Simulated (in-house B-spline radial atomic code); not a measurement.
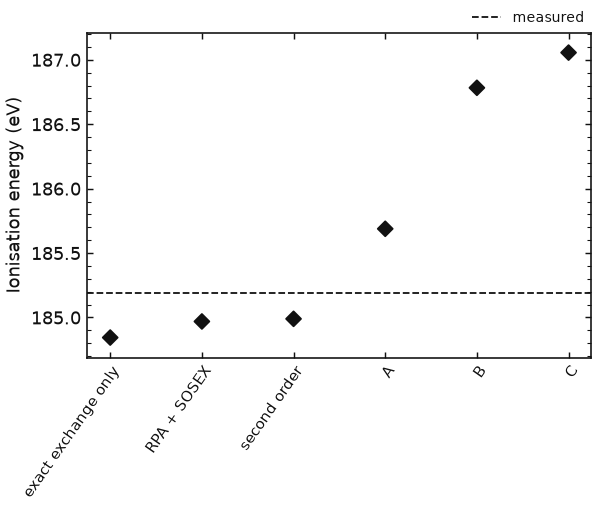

The ionisation energy of F⁶⁺ ([He] 2s → 1s²) by several methods, in rising order. All-electron spherical atom, non-relativistic, PBE start, no spin-orbit coupling, Breit or QED terms; computed with a B-spline radial code. Differences of total energies, each species on its own start, beside the G₀W₀ level. The lettered entries are G₀W₀, RPA and mean field (ΔSCF) in some order.

### Which letter is which method?

A is mean field (ΔSCF) (185.69 eV); B is RPA (186.78 eV); C is G₀W₀ (187.06 eV). The values run from 184.84 eV (exact exchange only) to 187.06 eV (G₀W₀). The measured value is 185.19 eV; nearest to it come second order (−0.20) and RPA + SOSEX (−0.22), furthest G₀W₀ (+1.87 eV).

Time and hardware: the run behind this took 1.2 s of wall time on one thread (processor not recorded).
